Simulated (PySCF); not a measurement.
**Run report: Bi, band-structure run (part 1 of 2)**

System: Bi (R-3m, 2 atoms in the cell).
Method: Kohn-Sham DFT of a periodic cell in Gaussian orbitals, TM, DZVP-MOLOPT-SR/GTH-PBE, no spin polarisation (PySCF 2.14.0).

The structure derives from an entry of the Crystallography Open Database. It belongs to a series of runs on one base structure; here: functional = TM.

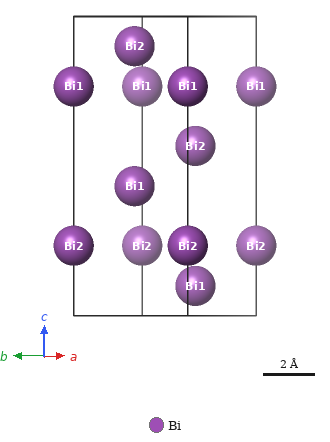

The structure (spheres-only view of the cell 3 times as large as that of the calculation, set on its symmetry axes, seen at an oblique angle; atoms are numbered from 1 in the order of the input). An atom can appear more than once, as a periodic image.

The input:
```python
import json
import numpy as np
from pyscf.pbc import gto, scf, dft, df
from pyscf.pbc.tools import pyscf_ase
from ase.spacegroup import crystal

atoms = crystal(['Bi'], [[0.0, 0.0, 0.766]],
                spacegroup=166, setting=1, cellpar=[4.535, 4.535, 11.814, 90.0, 90.0, 120.0], primitive_cell=True)  # R-3m: Bi 6c
cell = pyscf_ase.cell_from_ase(atoms)
cell.basis = 'DZVP-MOLOPT-SR-GTH-q5'
cell.pseudo = 'GTH-PBE-q5'
cell.ke_cutoff = 50  # hartree
cell.exp_to_discard = 0.02
cell.precision = 1e-08
cell.space_group_symmetry = True
cell.symmorphic = False
cell.max_memory = 5880  # MB
cell.verbose = 4
cell.build()

res = {}
kpts = cell.make_kpts([5, 5, 5], space_group_symmetry=True, time_reversal_symmetry=True)
cell.space_group_symmetry = False  # the mesh holds the operations; no search on the supercells of the integral code
mf = dft.KRKS(cell, kpts, xc='MGGA_X_TM,MGGA_C_TM')
mf = mf.multigrid_numint()
mf = mf.smearing(sigma=0.00183747, method='fermi')  # hartree
mf.conv_tol = 1e-07
mf.max_cycle = 60

atoms.calc = pyscf_ase.PySCF(method=mf)
print('ASE energy = %.8f eV' % atoms.get_potential_energy())
mf = atoms.calc.method_scan
res.update(converged=bool(mf.converged), e_tot=mf.e_tot, nelec=cell.nelectron, nao=cell.nao, mesh=list(map(int, cell.mesh)), a=cell.lattice_vectors().tolist(), coords=cell.atom_coords().tolist(),
           mo_energy=[np.real(x).tolist() for x in mf.mo_energy], mo_occ=[np.real(x).tolist() for x in mf.mo_occ])
res.update(e_free=mf.e_free, e_zero=mf.e_zero)
res.update(kpts=kpts.kpts_scaled_ibz.tolist(), weights=kpts.weights_ibz.tolist())
res['parts'] = {k: float(np.real(v)) for k, v in mf.scf_summary.items() if np.isscalar(v)}
json.dump(res, open('results.json', 'w'))
if not mf.converged:
    raise SystemExit('SCF not converged')

print('levels (eV)')
for i, kp in enumerate(res['kpts'][:40]):
    print('k %7.4f %7.4f %7.4f  ' % tuple(kp), ' '.join('%.3f' % (x * 27.211386) for x in res['mo_energy'][i][:10]))

mf = mf.to_khf()  # unfold to the whole mesh
kpts = mf.kpts
# Mulliken populations
dm, s = np.asarray(mf.make_rdm1()), np.asarray(mf.get_ovlp())
sites = cell.aoslice_by_atom()[:, 2:]
tot = np.einsum('kij,kji->i', dm, s).real / len(kpts)
res['mulliken'] = [cell.atom_charge(i) - tot[a0:a1].sum() for i, (a0, a1) in enumerate(sites)]
print('Mulliken charges', np.round(res['mulliken'], 5))

path = pyscf_ase.bandpath(cell, npoints=40)
scaled = path.kpts
e_kn = mf.get_bands(cell.get_abs_kpts(scaled))[0]
res.update(band_k=np.asarray(scaled).tolist(), bands=np.asarray(e_kn).real.tolist())
for kp, e in zip(scaled, np.asarray(e_kn).real):
    print('k %7.4f %7.4f %7.4f  ' % tuple(kp), ' '.join('%8.3f' % (x * 27.211386) for x in e[:11]))
res['done'] = True
json.dump(res, open('results.json', 'w'))
```

Run on 4 threads of Intel Xeon @ 2.50GHz (Skylake/Cascade Lake), 189 GiB of memory available, shared host.

Launched with:
```bash
OMP_NUM_THREADS=4 python -u run.py > log
```

What the program printed:
```
Discarded 0 diffused primitive functions, 0 contracted functions

PySCF version 2.14.0

[INPUT] verbose = 4
[INPUT] num. atoms = 2
[INPUT] num. electrons = 10
[INPUT] charge = 0
[INPUT] spin (= nelec alpha-beta = 2S) = 0
[INPUT] symmetry False subgroup None
[INPUT] Mole.unit = angstrom
[INPUT] Symbol           X                Y                Z      unit          X                Y                Z       unit  Magmom
[INPUT]  1 Bi     0.000000000000   0.000000000000   9.049524000000 AA    0.000000000000   0.000000000000  17.101121917679 Bohr   0.0
[INPUT]  2 Bi     0.000000000000   0.000000000000   2.764476000000 AA    0.000000000000   0.000000000000   5.224102517933 Bohr   0.0

nuclear repulsion = -11.406708986294
number of shells = 6
number of NR pGTOs = 90
number of NR cGTOs = 26
basis = DZVP-MOLOPT-SR-GTH-q5
ecp = {}
lattice vectors  a1 [4.284953987, 2.473919338, 7.441741479]
                 a2 [-4.284953987, 2.473919338, 7.441741479]
                 a3 [-0.000000000, -4.947838676, 7.441741479]
dimension = 3
low_dim_ft_type = None
Cell volume = 473.323
exp_to_discard = 0.02
rcut = 29.954154198327636 (nimgs = [5 5 5])
precision = 1e-08
pseudo = GTH-PBE-q5
ke_cutoff = 50
    = [31 31 31] mesh (29791 PWs)
[Cell] Point group symbol:  -3m
time reversal: False
k-points in IBZ                         weights
  0:  0.000000,  0.000000,  0.000000    1/125
  1:  0.600000,  0.000000,  0.000000    6/125
  2:  0.600000,  0.400000,  0.000000    6/125
  3:  0.600000,  0.600000,  0.000000    6/125
  4:  0.600000,  0.600000,  0.400000    6/125
  5:  0.600000,  0.600000,  0.600000    2/125
  6:  0.800000,  0.000000, -0.000000    6/125
  7:  0.800000,  0.200000,  0.000000    6/125
  8:  0.800000,  0.400000,  0.000000    12/125
  9:  0.800000,  0.400000,  0.400000    6/125
 10:  0.800000,  0.600000,  0.000000    12/125
 11:  0.800000,  0.600000,  0.200000    12/125
 12:  0.800000,  0.600000,  0.400000    12/125
 13:  0.800000,  0.600000,  0.600000    6/125
 14:  0.800000,  0.800000,  0.000000    6/125
 15:  0.800000,  0.800000,  0.200000    6/125
 16:  0.800000,  0.800000,  0.400000    6/125
 17:  0.800000,  0.800000,  0.600000    6/125
 18:  0.800000,  0.800000,  0.800000    2/125
Create scanner for <class 'pyscf.pbc.scf.smearing.SmearingKsymAdaptedKRKS'>
Set new lattice vectors
[[ 2.26750000e+00  1.30914174e+00  3.93800000e+00]
 [-2.26750000e+00  1.30914174e+00  3.93800000e+00]
 [-6.76033303e-16 -2.61828347e+00  3.93800000e+00]]
New geometry
   1 Bi     0.000000000000   0.000000000000   9.049524000000 AA    0.000000000000   0.000000000000  17.101121917679 Bohr
   2 Bi     0.000000000000   0.000000000000   2.764476000000 AA    0.000000000000   0.000000000000   5.224102517933 Bohr
Discarded 0 diffused primitive functions, 0 contracted functions
time reversal: False
k-points in IBZ                         weights
  0:  0.000000,  0.000000,  0.000000    1/125
  1: -0.000000, -0.000000,  0.200000    1/125
  2: -0.000000, -0.000000,  0.400000    1/125
  3: -0.000000, -0.000000,  0.600000    1/125
  4: -0.000000, -0.000000,  0.800000    1/125
  5: -0.000000,  0.200000,  0.000000    1/125
  6: -0.000000,  0.200000,  0.200000    1/125
  7: -0.000000,  0.200000,  0.400000    1/125
  8: -0.000000,  0.200000,  0.600000    1/125
  9: -0.000000,  0.200000,  0.800000    1/125
 10: -0.000000,  0.400000,  0.000000    1/125
 11: -0.000000,  0.400000,  0.200000    1/125
 12: -0.000000,  0.400000,  0.400000    1/125
 13: -0.000000,  0.400000,  0.600000    1/125
 14: -0.000000,  0.400000,  0.800000    1/125
 15: -0.000000,  0.600000,  0.000000    1/125
 16: -0.000000,  0.600000,  0.200000    1/125
 17: -0.000000,  0.600000,  0.400000    1/125
 18: -0.000000,  0.600000,  0.600000    1/125
 19: -0.000000,  0.600000,  0.800000    1/125
 20: -0.000000,  0.800000,  0.000000    1/125
 21: -0.000000,  0.800000,  0.200000    1/125
 22: -0.000000,  0.800000,  0.400000    1/125
 23: -0.000000,  0.800000,  0.600000    1/125
 24: -0.000000,  0.800000,  0.800000    1/125
 25:  0.200000,  0.000000, -0.000000    1/125
 26:  0.200000,  0.000000,  0.200000    1/125
 27:  0.200000,  0.000000,  0.400000    1/125
 28:  0.200000, -0.000000,  0.600000    1/125
 29:  0.200000,  0.000000,  0.800000    1/125
 30:  0.200000,  0.200000, -0.000000    1/125
 31:  0.200000,  0.200000,  0.200000    1/125
 32:  0.200000,  0.200000,  0.400000    1/125
 33:  0.200000,  0.200000,  0.600000    1/125
 34:  0.200000,  0.200000,  0.800000    1/125
 35:  0.200000,  0.400000,  0.000000    1/125
 36:  0.200000,  0.400000,  0.200000    1/125
 37:  0.200000,  0.400000,  0.400000    1/125
 38:  0.200000,  0.400000,  0.600000    1/125
 39:  0.200000,  0.400000,  0.800000    1/125
 40:  0.200000,  0.600000,  0.000000    1/125
 41:  0.200000,  0.600000,  0.200000    1/125
 42:  0.200000,  0.600000,  0.400000    1/125
 43:  0.200000,  0.600000,  0.600000    1/125
 44:  0.200000,  0.600000,  0.800000    1/125
 45:  0.200000,  0.800000,  0.000000    1/125
 46:  0.200000,  0.800000,  0.200000    1/125
 47:  0.200000,  0.800000,  0.400000    1/125
 48:  0.200000,  0.800000,  0.600000    1/125
 49:  0.200000,  0.800000,  0.800000    1/125
 50:  0.400000,  0.000000, -0.000000    1/125
 51:  0.400000,  0.000000,  0.200000    1/125
 52:  0.400000,  0.000000,  0.400000    1/125
 53:  0.400000,  0.000000,  0.600000    1/125
 54:  0.400000,  0.000000,  0.800000    1/125
 55:  0.400000,  0.200000,  0.000000    1/125
 56:  0.400000,  0.200000,  0.200000    1/125
 57:  0.400000,  0.200000,  0.400000    1/125
 58:  0.400000,  0.200000,  0.600000    1/125
 59:  0.400000,  0.200000,  0.800000    1/125
 60:  0.400000,  0.400000, -0.000000    1/125
 61:  0.400000,  0.400000,  0.200000    1/125
 62:  0.400000,  0.400000,  0.400000    1/125
 63:  0.400000,  0.400000,  0.600000    1/125
 64:  0.400000,  0.400000,  0.800000    1/125
 65:  0.400000,  0.600000,  0.000000    1/125
 66:  0.400000,  0.600000,  0.200000    1/125
 67:  0.400000,  0.600000,  0.400000    1/125
 68:  0.400000,  0.600000,  0.600000    1/125
 69:  0.400000,  0.600000,  0.800000    1/125
 70:  0.400000,  0.800000,  0.000000    1/125
 71:  0.400000,  0.800000,  0.200000    1/125
 72:  0.400000,  0.800000,  0.400000    1/125
 73:  0.400000,  0.800000,  0.600000    1/125
 74:  0.400000,  0.800000,  0.800000    1/125
 75:  0.600000,  0.000000, -0.000000    1/125
 76:  0.600000,  0.000000,  0.200000    1/125
 77:  0.600000,  0.000000,  0.400000    1/125
 78:  0.600000,  0.000000,  0.600000    1/125
 79:  0.600000,  0.000000,  0.800000    1/125
 80:  0.600000,  0.200000,  0.000000    1/125
 81:  0.600000,  0.200000,  0.200000    1/125
 82:  0.600000,  0.200000,  0.400000    1/125
 83:  0.600000,  0.200000,  0.600000    1/125
 84:  0.600000,  0.200000,  0.800000    1/125
 85:  0.600000,  0.400000,  0.000000    1/125
 86:  0.600000,  0.400000,  0.200000    1/125
 87:  0.600000,  0.400000,  0.400000    1/125
 88:  0.600000,  0.400000,  0.600000    1/125
 89:  0.600000,  0.400000,  0.800000    1/125
 90:  0.600000,  0.600000,  0.000000    1/125
 91:  0.600000,  0.600000,  0.200000    1/125
 92:  0.600000,  0.600000,  0.400000    1/125
 93:  0.600000,  0.600000,  0.600000    1/125
 94:  0.600000,  0.600000,  0.800000    1/125
 95:  0.600000,  0.800000,  0.000000    1/125
 96:  0.600000,  0.800000,  0.200000    1/125
 97:  0.600000,  0.800000,  0.400000    1/125
 98:  0.600000,  0.800000,  0.600000    1/125
 99:  0.600000,  0.800000,  0.800000    1/125
100:  0.800000,  0.000000, -0.000000    1/125
101:  0.800000,  0.000000,  0.200000    1/125
102:  0.800000,  0.000000,  0.400000    1/125
103:  0.800000,  0.000000,  0.600000    1/125
104:  0.800000,  0.000000,  0.800000    1/125
105:  0.800000,  0.200000,  0.000000    1/125
106:  0.800000,  0.200000,  0.200000    1/125
107:  0.800000,  0.200000,  0.400000    1/125
108:  0.800000,  0.200000,  0.600000    1/125
109:  0.800000,  0.200000,  0.800000    1/125
110:  0.800000,  0.400000,  0.000000    1/125
111:  0.800000,  0.400000,  0.200000    1/125
112:  0.800000,  0.400000,  0.400000    1/125
113:  0.800000,  0.400000,  0.600000    1/125
114:  0.800000,  0.400000,  0.800000    1/125
115:  0.800000,  0.600000,  0.000000    1/125
116:  0.800000,  0.600000,  0.200000    1/125
117:  0.800000,  0.600000,  0.400000    1/125
118:  0.800000,  0.600000,  0.600000    1/125
119:  0.800000,  0.600000,  0.800000    1/125
120:  0.800000,  0.800000, -0.000000    1/125
121:  0.800000,  0.800000,  0.200000    1/125
122:  0.800000,  0.800000,  0.400000    1/125
123:  0.800000,  0.800000,  0.600000    1/125
124:  0.800000,  0.800000,  0.800000    1/125
time reversal: False
k-points in IBZ                         weights
  0:  0.000000,  0.000000,  0.000000    1/125
  1: -0.000000, -0.000000,  0.200000    1/125
  2: -0.000000, -0.000000,  0.400000    1/125
  3: -0.000000, -0.000000,  0.600000    1/125
  4: -0.000000, -0.000000,  0.800000    1/125
  5: -0.000000,  0.200000,  0.000000    1/125
  6: -0.000000,  0.200000,  0.200000    1/125
  7: -0.000000,  0.200000,  0.400000    1/125
  8: -0.000000,  0.200000,  0.600000    1/125
  9: -0.000000,  0.200000,  0.800000    1/125
 10: -0.000000,  0.400000,  0.000000    1/125
 11: -0.000000,  0.400000,  0.200000    1/125
 12: -0.000000,  0.400000,  0.400000    1/125
 13: -0.000000,  0.400000,  0.600000    1/125
 14: -0.000000,  0.400000,  0.800000    1/125
 15: -0.000000,  0.600000,  0.000000    1/125
 16: -0.000000,  0.600000,  0.200000    1/125
 17: -0.000000,  0.600000,  0.400000    1/125
 18: -0.000000,  0.600000,  0.600000    1/125
 19: -0.000000,  0.600000,  0.800000    1/125
 20: -0.000000,  0.800000,  0.000000    1/125
 21: -0.000000,  0.800000,  0.200000    1/125
 22: -0.000000,  0.800000,  0.400000    1/125
 23: -0.000000,  0.800000,  0.600000    1/125
 24: -0.000000,  0.800000,  0.800000    1/125
 25:  0.200000,  0.000000,  0.000000    1/125
 26:  0.200000,  0.000000,  0.200000    1/125
 27:  0.200000,  0.000000,  0.400000    1/125
 28:  0.200000, -0.000000,  0.600000    1/125
 29:  0.200000,  0.000000,  0.800000    1/125
 30:  0.200000,  0.200000,  0.000000    1/125
 31:  0.200000,  0.200000,  0.200000    1/125
 32:  0.200000,  0.200000,  0.400000    1/125
 33:  0.200000,  0.200000,  0.600000    1/125
 34:  0.200000,  0.200000,  0.800000    1/125
 35:  0.200000,  0.400000,  0.000000    1/125
 36:  0.200000,  0.400000,  0.200000    1/125
 37:  0.200000,  0.400000,  0.400000    1/125
 38:  0.200000,  0.400000,  0.600000    1/125
 39:  0.200000,  0.400000,  0.800000    1/125
 40:  0.200000,  0.600000,  0.000000    1/125
 41:  0.200000,  0.600000,  0.200000    1/125
 42:  0.200000,  0.600000,  0.400000    1/125
 43:  0.200000,  0.600000,  0.600000    1/125
 44:  0.200000,  0.600000,  0.800000    1/125
 45:  0.200000,  0.800000,  0.000000    1/125
 46:  0.200000,  0.800000,  0.200000    1/125
 47:  0.200000,  0.800000,  0.400000    1/125
 48:  0.200000,  0.800000,  0.600000    1/125
 49:  0.200000,  0.800000,  0.800000    1/125
 50:  0.400000,  0.000000,  0.000000    1/125
 51:  0.400000,  0.000000,  0.200000    1/125
 52:  0.400000,  0.000000,  0.400000    1/125
 53:  0.400000,  0.000000,  0.600000    1/125
 54:  0.400000,  0.000000,  0.800000    1/125
 55:  0.400000,  0.200000,  0.000000    1/125
 56:  0.400000,  0.200000,  0.200000    1/125
 57:  0.400000,  0.200000,  0.400000    1/125
 58:  0.400000,  0.200000,  0.600000    1/125
 59:  0.400000,  0.200000,  0.800000    1/125
 60:  0.400000,  0.400000,  0.000000    1/125
 61:  0.400000,  0.400000,  0.200000    1/125
 62:  0.400000,  0.400000,  0.400000    1/125
 63:  0.400000,  0.400000,  0.600000    1/125
 64:  0.400000,  0.400000,  0.800000    1/125
 65:  0.400000,  0.600000,  0.000000    1/125
 66:  0.400000,  0.600000,  0.200000    1/125
 67:  0.400000,  0.600000,  0.400000    1/125
 68:  0.400000,  0.600000,  0.600000    1/125
 69:  0.400000,  0.600000,  0.800000    1/125
 70:  0.400000,  0.800000,  0.000000    1/125
 71:  0.400000,  0.800000,  0.200000    1/125
 72:  0.400000,  0.800000,  0.400000    1/125
 73:  0.400000,  0.800000,  0.600000    1/125
 74:  0.400000,  0.800000,  0.800000    1/125
 75:  0.600000,  0.000000, -0.000000    1/125
 76:  0.600000,  0.000000,  0.200000    1/125
 77:  0.600000,  0.000000,  0.400000    1/125
 78:  0.600000,  0.000000,  0.600000    1/125
 79:  0.600000,  0.000000,  0.800000    1/125
 80:  0.600000,  0.200000,  0.000000    1/125
 81:  0.600000,  0.200000,  0.200000    1/125
 82:  0.600000,  0.200000,  0.400000    1/125
 83:  0.600000,  0.200000,  0.600000    1/125
 84:  0.600000,  0.200000,  0.800000    1/125
```
